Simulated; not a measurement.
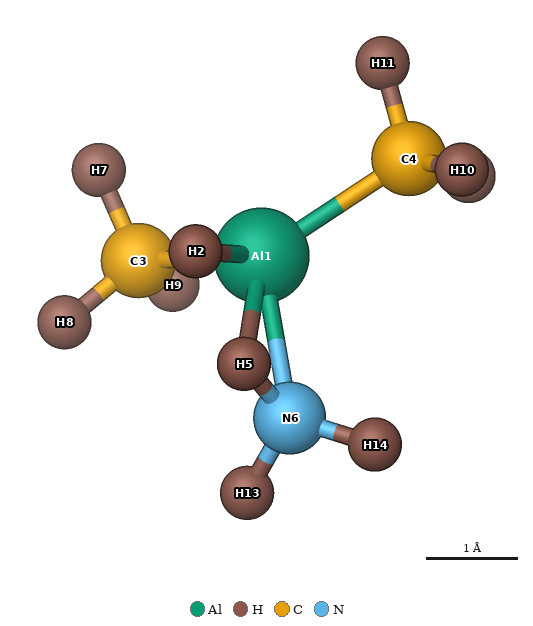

**Figure 1.** The input geometry (ball-and-stick view, seen at a tilt; atoms are numbered from 1 in the order of the input). Sticks mark near contacts. Bond lengths as drawn: Al–C 1.96 Å, Al–H 1.70 to 1.85 Å, Al–N 1.99 Å, C–H 1.09 to 1.10 Å and H–N 0.99 to 1.03 Å.

**Geometry relaxation, with input and output: C$_{2}$H$_{10}$AlN (part 1 of 2)**

The run: geometry relaxation of C$_{2}$H$_{10}$AlN. Method and program: RKS PBE0-D4/def2-TZVP.

The geometry is a transition state displaced along its imaginary mode. The reaction was set up to form Al1–N6 and H2–H5 and to break Al1–H2 and H5–N6 (atoms counted from 1 in the order of the input); sticks are drawn by distance alone. Figures and captions count atoms from 1; the log counts them from 0 in places.

Input file:
```yaml
crystal:
  periodic: [false, false, false]
  atoms:
    - {symbol: Al, position_ang: [0.192916, 0.155392, -0.031410]}
    - {symbol: H, position_ang: [0.343641, 1.672250, 0.726387]}
    - {symbol: C, position_ang: [-0.196232, 0.371172, -1.936824]}
    - {symbol: C, position_ang: [1.445583, -1.132723, 0.743096]}
    - {symbol: H, position_ang: [-0.836180, 1.140190, 1.152523]}
    - {symbol: N, position_ang: [-1.441257, 0.356329, 1.084231]}
    - {symbol: H, position_ang: [0.727860, 0.688981, -2.434170]}
    - {symbol: H, position_ang: [-0.937273, 1.156711, -2.117865]}
    - {symbol: H, position_ang: [-0.537499, -0.536971, -2.438286]}
    - {symbol: H, position_ang: [1.508122, -1.036966, 1.832393]}
    - {symbol: H, position_ang: [2.445021, -0.911561, 0.348911]}
    - {symbol: H, position_ang: [1.229138, -2.177490, 0.507987]}
    - {symbol: H, position_ang: [-2.360327, 0.482327, 0.648400]}
    - {symbol: H, position_ang: [-1.583414, -0.227841, 1.914428]}
basis:
  gaussian: {orbitals: def2-TZVP}
hamiltonian: {xc: pbe0, dispersion: d4}
relax: {f_tol: 0.005, max_steps: 200}
```

Run as:
```bash
dft run in.yaml --threads 4 --pin off --events-out ev --progress --plain --max-ram 9574MiB
```

The program's output:
```
Functional definition: PBE0
  name "PBE0"
  cite "Adamo & Barone, J. Chem. Phys. 110, 6158 (1999) doi:10.1063/1.478522"
  cite "Perdew, Burke & Ernzerhof, Phys. Rev. Lett. 77, 3865 (1996) doi:10.1103/PhysRevLett.77.3865"
  parent pbe
  parameter a = 0.25
  parameter kappa = 0.804
  parameter beta = 0.06672455060314922
  exchange = (1 - a)*pbe_x(kappa = kappa, mu = beta*pi^2/3) + a*exact_x
  correlation = pbe_c(beta = beta)
1234 factors; their error is unknown
mean field evaluation 1: about -10302.9383 eV, gradient 8.6e1 eV
mean field evaluation 2: about -10296.5834 eV, gradient 9.5e1 eV
mean field evaluation 4: about -10318.2983 eV, gradient 3.9e0 eV
mean field evaluation 8: about -10318.3331 eV, gradient 1.8e-2 eV
mean field evaluation 16: about -10318.3349 eV, gradient 2.7e-5 eV
mean field -10318.33486580 eV, -379.1918122996 hartree, gradient 2.7e-5 eV, S^2 0.000000; 0 other end points of the search recorded, 0 dependent functions left out
the calculation of the forces begins
reference -10318.33490277 eV, -379.1918136581 hartree; 21, 21 occupied and 169, 169 virtual orbitals, 1234 factors
relax step   1: F+E_penalty+E_count = -10318.53028297 eV  Δ(F+E_penalty+E_count) = +0.000e0 eV  max|allowed force component| = 3.486e0 eV/Å  Δτ_max = 0.0000 Å  (27 SCF iters, accepted)
these checks for a lower state are left out or cut short: starts, cluster_reference, orbital_swaps, neighbouring_geometries, increment
1234 factors; their error is unknown
mean field -10318.75340782 eV, -379.2071934350 hartree, gradient 1.6e-5 eV, S^2 0.000000; 0 other end points of the search recorded, 0 dependent functions left out
[... from here on the field's lines of each further geometry are left out, up to the last ...]
relax step   2: F+E_penalty+E_count = -10318.94783704 eV  Δ(F+E_penalty+E_count) = -4.176e-1 eV  max|allowed force component| = 8.999e-1 eV/Å  Δτ_max = 0.1971 Å  (28 SCF iters, accepted)
relax step   3: F+E_penalty+E_count = -10319.06022059 eV  Δ(F+E_penalty+E_count) = -1.124e-1 eV  max|allowed force component| = 8.966e-1 eV/Å  Δτ_max = 0.1127 Å  (28 SCF iters, accepted)
relax step   4: F+E_penalty+E_count = -10319.22685157 eV  Δ(F+E_penalty+E_count) = -1.666e-1 eV  max|allowed force component| = 1.305e0 eV/Å  Δτ_max = 0.1917 Å  (28 SCF iters, accepted)
relax step   5: F+E_penalty+E_count = -10319.31852746 eV  Δ(F+E_penalty+E_count) = -9.168e-2 eV  max|allowed force component| = 4.703e-1 eV/Å  Δτ_max = 0.2000 Å  (26 SCF iters, accepted)
relax step   6: F+E_penalty+E_count = -10319.37582697 eV  Δ(F+E_penalty+E_count) = -5.730e-2 eV  max|allowed force component| = 2.527e-1 eV/Å  Δτ_max = 0.1401 Å  (27 SCF iters, accepted)
relax step   7: F+E_penalty+E_count = -10319.40096847 eV  Δ(F+E_penalty+E_count) = -2.514e-2 eV  max|allowed force component| = 3.784e-1 eV/Å  Δτ_max = 0.0989 Å  (28 SCF iters, accepted)
relax step   8: F+E_penalty+E_count = -10319.41155432 eV  Δ(F+E_penalty+E_count) = -1.059e-2 eV  max|allowed force component| = 1.738e-1 eV/Å  Δτ_max = 0.0678 Å  (28 SCF iters, accepted)
relax step   9: F+E_penalty+E_count = -10319.41382834 eV  Δ(F+E_penalty+E_count) = -2.274e-3 eV  max|allowed force component| = 1.351e-2 eV/Å  Δτ_max = 0.0295 Å  (29 SCF iters, accepted)
relax step  10: F+E_penalty+E_count = -10319.41415484 eV  Δ(F+E_penalty+E_count) = -3.265e-4 eV  max|allowed force component| = 7.698e-3 eV/Å  Δτ_max = 0.0237 Å  (28 SCF iters, accepted)
relax step  11: F+E_penalty+E_count = -10319.41443261 eV  Δ(F+E_penalty+E_count) = -2.778e-4 eV  max|allowed force component| = 5.773e-2 eV/Å  Δτ_max = 0.0590 Å  (28 SCF iters, accepted)
relax step  12: F+E_penalty+E_count = -10319.41474100 eV  Δ(F+E_penalty+E_count) = -3.084e-4 eV  max|allowed force component| = 4.532e-2 eV/Å  Δτ_max = 0.0186 Å  (28 SCF iters, accepted)
relax step  13: F+E_penalty+E_count = -10319.41080362 eV  Δ(F+E_penalty+E_count) = +3.937e-3 eV  max|allowed force component| = 3.982e-1 eV/Å  Δτ_max = 0.1428 Å  (27 SCF iters, rejected (line search))
relax step  14: F+E_penalty+E_count = -10319.41563811 eV  Δ(F+E_penalty+E_count) = -8.971e-4 eV  max|allowed force component| = 1.092e-2 eV/Å  Δτ_max = 0.0577 Å  (28 SCF iters, accepted)
relax step  15: F+E_penalty+E_count = -10319.41587044 eV  Δ(F+E_penalty+E_count) = -2.323e-4 eV  max|allowed force component| = 1.997e-1 eV/Å  Δτ_max = 0.0977 Å  (28 SCF iters, accepted)
relax step  16: F+E_penalty+E_count = -10319.41792096 eV  Δ(F+E_penalty+E_count) = -2.051e-3 eV  max|allowed force component| = 7.672e-2 eV/Å  Δτ_max = 0.0232 Å  (29 SCF iters, accepted)
relax step  17: F+E_penalty+E_count = -10319.42077109 eV  Δ(F+E_penalty+E_count) = -2.850e-3 eV  max|allowed force component| = 9.581e-3 eV/Å  Δτ_max = 0.0940 Å  (27 SCF iters, accepted)
relax step  18: F+E_penalty+E_count = -10319.42202584 eV  Δ(F+E_penalty+E_count) = -1.255e-3 eV  max|allowed force component| = 1.601e-1 eV/Å  Δτ_max = 0.0785 Å  (27 SCF iters, accepted)
relax step  19: F+E_penalty+E_count = -10319.42358185 eV  Δ(F+E_penalty+E_count) = -1.556e-3 eV  max|allowed force component| = 1.420e-1 eV/Å  Δτ_max = 0.0452 Å  (28 SCF iters, accepted)
relax step  20: F+E_penalty+E_count = -10319.42528471 eV  Δ(F+E_penalty+E_count) = -1.703e-3 eV  max|allowed force component| = 1.858e-1 eV/Å  Δτ_max = 0.0866 Å  (27 SCF iters, accepted)
relax step  21: F+E_penalty+E_count = -10319.42759794 eV  Δ(F+E_penalty+E_count) = -2.313e-3 eV  max|allowed force component| = 1.325e-1 eV/Å  Δτ_max = 0.0584 Å  (28 SCF iters, accepted)
relax step  22: F+E_penalty+E_count = -10319.42980776 eV  Δ(F+E_penalty+E_count) = -2.210e-3 eV  max|allowed force component| = 1.115e-2 eV/Å  Δτ_max = 0.0676 Å  (28 SCF iters, accepted)
relax step  23: F+E_penalty+E_count = -10319.42784551 eV  Δ(F+E_penalty+E_count) = +1.962e-3 eV  max|allowed force component| = 2.665e-1 eV/Å  Δτ_max = 0.0093 Å  (29 SCF iters, rejected (line search))
relax step  24: F+E_penalty+E_count = -10319.42990337 eV  Δ(F+E_penalty+E_count) = -9.561e-5 eV  max|allowed force component| = 1.015e-2 eV/Å  Δτ_max = 0.0047 Å  (30 SCF iters, accepted)
relax step  25: F+E_penalty+E_count = -10319.43016260 eV  Δ(F+E_penalty+E_count) = -2.592e-4 eV  max|allowed force component| = 1.860e-1 eV/Å  Δτ_max = 0.0977 Å  (27 SCF iters, accepted)
relax step  26: F+E_penalty+E_count = -10319.43156378 eV  Δ(F+E_penalty+E_count) = -1.401e-3 eV  max|allowed force component| = 2.366e-2 eV/Å  Δτ_max = 0.0088 Å  (30 SCF iters, accepted)
relax step  27: F+E_penalty+E_count = -10319.43188167 eV  Δ(F+E_penalty+E_count) = -3.179e-4 eV  max|allowed force component| = 2.550e-3 eV/Å  Δτ_max = 0.0293 Å  (28 SCF iters, accepted)
relax step  28: F+E_penalty+E_count = -10319.43098986 eV  Δ(F+E_penalty+E_count) = +8.918e-4 eV  max|allowed force component| = 1.785e-1 eV/Å  Δτ_max = 0.0983 Å  (27 SCF iters, rejected (line search))
relax step  29: F+E_penalty+E_count = -10319.43212620 eV  Δ(F+E_penalty+E_count) = -2.445e-4 eV  max|allowed force component| = 3.783e-2 eV/Å  Δτ_max = 0.0479 Å  (27 SCF iters, accepted)
relax step  30: F+E_penalty+E_count = -10319.43219650 eV  Δ(F+E_penalty+E_count) = -7.030e-5 eV  max|allowed force component| = 3.262e-2 eV/Å  Δτ_max = 0.0231 Å  (28 SCF iters, accepted)
relax step  31: F+E_penalty+E_count = -10319.43227226 eV  Δ(F+E_penalty+E_count) = -7.576e-5 eV  max|allowed force component| = 1.338e-2 eV/Å  Δτ_max = 0.0074 Å  (29 SCF iters, accepted)
relax step  32: F+E_penalty+E_count = -10319.43228759 eV  Δ(F+E_penalty+E_count) = -1.533e-5 eV  max|allowed force component| = 5.832e-4 eV/Å  Δτ_max = 0.0066 Å  (29 SCF iters, accepted)
the calculation of the forces begins
reference -10319.23339566 eV, -379.2248326627 hartree; 21, 21 occupied and 169, 169 virtual orbitals, 1234 factors
relax step  33: F+E_penalty+E_count = -10319.43229086 eV  Δ(F+E_penalty+E_count) = -3.273e-6 eV  max|allowed force component| = 6.175e-4 eV/Å  Δτ_max = 0.0058 Å  (29 SCF iters, accepted)
1234 factors; their error is unknown
mean field evaluation 256: about -10319.2334 eV, gradient 3.3e-3 eV
```

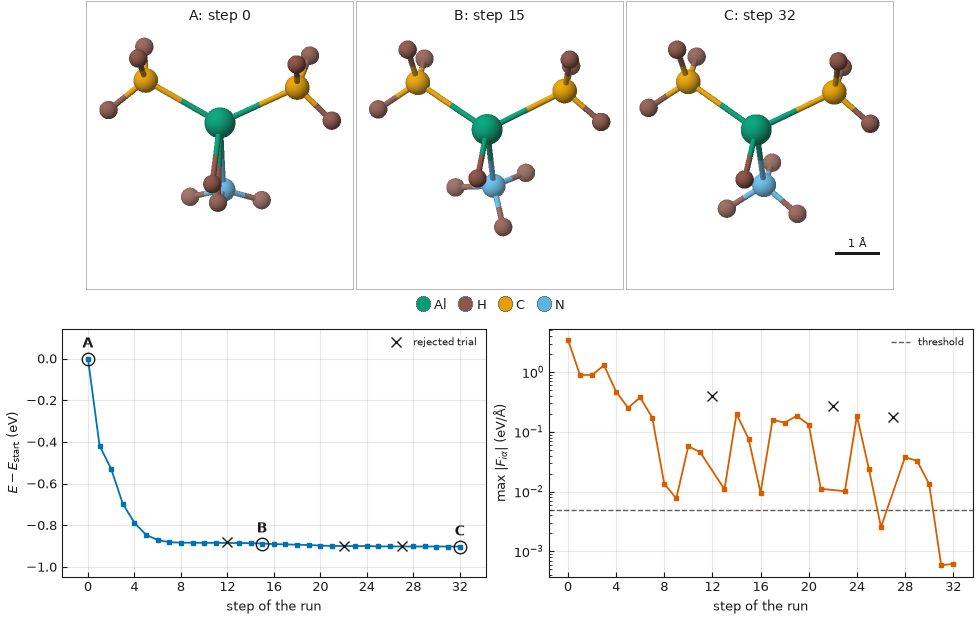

**Figure 2.** Frames of the relaxation (ball-and-stick view, seen at a tilt) above the curves, on which the letters mark them (the first geometry is step 0 here and step 1 in the log).

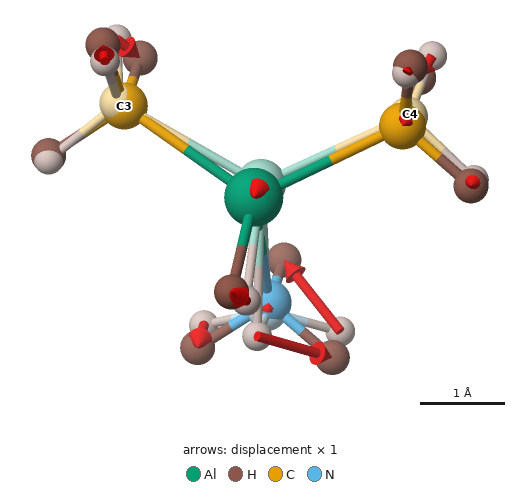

**Figure 3.** Start (faint) and end (solid) with the displacements as red arrows, at true length (ball-and-stick view, seen at a tilt). The two geometries are laid on each other by the best rigid fit. Over 32 geometry steps the energy falls by 0.902 eV. Largest force component: 3.5 eV/Å at the start, 0.00062 eV/Å at the end. The line search rejected the trial steps at points 12, 22, 27 (counted from 0) and went back. The atom that moves furthest after the best rigid fit is H5 (1.22 Å). Largest moves by element: H 1.22 Å, Al 0.42 Å, C 0.16 Å, N 0.11 Å. Distances before and after: Al1–H5 1.852 → 2.607 Å, Al1–H2 1.702 → 1.612 Å, Al1–N6 1.989 → 2.072 Å, H5–N6 0.993 → 1.015 Å. Among the angles that change: Al1–N6–H5 67.5° → 110.5°, H2–Al1–N6 74.5° → 97.5°, C3–Al1–N6 111.8° → 100.7°. (Atoms are counted from 1 in the order of the input.)

```
mean field -10319.23335842 eV, -379.2248312944 hartree, gradient 3.3e-5 eV, S^2 0.000000; 1 other end points of the search recorded, 0 dependent functions left out
the calculation of the forces begins
reference -10319.23339565 eV, -379.2248326627 hartree; 21, 21 occupied and 169, 169 virtual orbitals, 1234 factors
Total energy: -10319.43232810 eV, -379.2321432951 hartree
Atom 0 at     0.412734     0.508768    -0.014666 Å, force    -0.000523    -0.000219     0.000340 eV/Å
Atom 1 at     0.783356     2.003580     0.462455 Å, force     0.000125     0.000052    -0.000166 eV/Å
Atom 2 at    -0.209623     0.290503    -1.878692 Å, force     0.000495    -0.000154    -0.000255 eV/Å
Atom 3 at     1.441704    -0.972365     0.795926 Å, force     0.000618     0.000364    -0.000043 eV/Å
Atom 4 at    -1.231183     0.447410     2.007710 Å, force    -0.000125    -0.000007     0.000181 eV/Å
Atom 5 at    -1.379338     0.335702     1.010129 Å, force     0.000043    -0.000320     0.000030 eV/Å
Atom 6 at     0.627682     0.373259    -2.580500 Å, force    -0.000191     0.000044    -0.000250 eV/Å
Atom 7 at    -0.936919     1.053101    -2.179656 Å, force    -0.000019     0.000119     0.000058 eV/Å
Atom 8 at    -0.666627    -0.689317    -2.061300 Å, force     0.000068     0.000074     0.000168 eV/Å
Atom 9 at     1.566849    -0.864428     1.879351 Å, force    -0.000048     0.000067    -0.000076 eV/Å
Atom 10 at     2.452222    -1.019763     0.375128 Å, force     0.000028    -0.000350     0.000106 eV/Å
Atom 11 at     0.987745    -1.953705     0.613958 Å, force    -0.000161     0.000074    -0.000117 eV/Å
Atom 12 at    -2.031040     1.054001     0.711929 Å, force    -0.000135     0.000225     0.000027 eV/Å
Atom 13 at    -1.817462    -0.566946     0.858029 Å, force    -0.000175     0.000030    -0.000004 eV/Å
Dipole moment:    -0.922419    -0.166150     0.491074 e Å
```

Trajectory as extended XYZ (Å, eV, eV/Å), 16 of the 33 frames kept, from step=1 to step=33:
```
14
Properties=species:S:1:pos:R:3:forces:R:3 step=1 energy=-10318.53028
Al    0.1929    0.1554   -0.0314    0.8607   0.4011  -0.3054
H     0.3436    1.6723    0.7264    0.9024   0.0131  -0.5471
C    -0.1962    0.3712   -1.9368   -0.0255  -0.0677   0.0093
C     1.4456   -1.1327    0.7431   -0.0365  -0.0553  -0.0249
H    -0.8362    1.1402    1.1525    0.2330   2.5272   1.2742
N    -1.4413    0.3563    1.0842   -3.0143  -3.4861  -0.1009
H     0.7279    0.6890   -2.4342   -0.0398  -0.0157  -0.0326
H    -0.9373    1.1567   -2.1179    0.0110  -0.0214  -0.0034
H    -0.5375   -0.5370   -2.4383   -0.0201  -0.0501  -0.0616
H     1.5081   -1.0370    1.8324   -0.0012  -0.0139  -0.0316
H     2.4450   -0.9116    0.3489   -0.0179  -0.0499   0.0308
H     1.2291   -2.1775    0.5080    0.0160  -0.0675  -0.0056
H    -2.3603    0.4823    0.6484    0.6938   0.3253   0.1093
H    -1.5834   -0.2278    1.9144    0.4383   0.5609  -0.3104
14
Properties=species:S:1:pos:R:3:forces:R:3 step=3 energy=-10319.06022
Al    0.2624    0.2475   -0.0224    0.2806  -0.4541  -0.4273
H     0.5213    1.6708    0.6164    0.4527   0.7142   0.1226
C    -0.1985    0.3666   -1.9274   -0.0265  -0.0755  -0.0142
C     1.4360   -1.1299    0.7401   -0.0324  -0.0705  -0.0240
H    -1.0007    1.2416    1.3107   -0.8966  -0.3929   0.3298
N    -1.4482    0.3322    1.0751    0.0234   0.0499   0.0152
H     0.6982    0.7106   -2.4563   -0.0234  -0.0194  -0.0617
H    -0.9719    1.1192   -2.1157   -0.0048  -0.0092  -0.0126
H    -0.5152   -0.5670   -2.4026    0.0071   0.0066   0.0107
H     1.4697   -1.0764    1.8338    0.0029  -0.0187  -0.0050
H     2.4543   -0.9201    0.3917    0.0185  -0.0617   0.0173
H     1.2062   -2.1630    0.4609    0.0006   0.0200  -0.0035
H    -2.3435    0.4374    0.6177    0.0287   0.2196  -0.0878
H    -1.5699   -0.2698    1.8779    0.1690   0.0916   0.1404
14
Properties=species:S:1:pos:R:3:forces:R:3 step=5 energy=-10319.31853
Al    0.3650    0.3901   -0.0053    0.3757   0.2992  -0.0634
H     0.7297    1.8408    0.5834    0.0396   0.1823   0.0788
C    -0.1632    0.3859   -1.9036   -0.1849  -0.4703  -0.0373
C     1.4465   -1.0872    0.7231   -0.2733  -0.3896  -0.1631
H    -1.3058    1.2562    1.5064   -0.2364  -0.3648  -0.0593
N    -1.4245    0.3393    1.0646    0.2777   0.4070   0.0559
H     0.6534    0.6592   -2.5871   -0.0870  -0.1137   0.1722
H    -0.9860    1.0786   -2.1146   -0.0148  -0.0472  -0.0134
H    -0.4989   -0.6371   -2.1698    0.0868   0.4068  -0.1217
H     1.4440   -1.1145    1.8189   -0.0239  -0.0454  -0.0222
H     2.5017   -1.0500    0.4178   -0.2082   0.0106  -0.0423
H     1.0225   -2.0431    0.3536    0.3039   0.2037   0.2240
H    -2.2793    0.3447    0.5257   -0.0936   0.0216  -0.1124
H    -1.5051   -0.3630    1.7867    0.0384  -0.1002   0.1042
```

Cost: a run of the PBE0-D4/def2-TZVP calculation behind this (14 atoms in its input) took 88 s of wall time on 4 threads of Arm Neoverse V1. The host was shared, so the time is rough. The program was a development build.
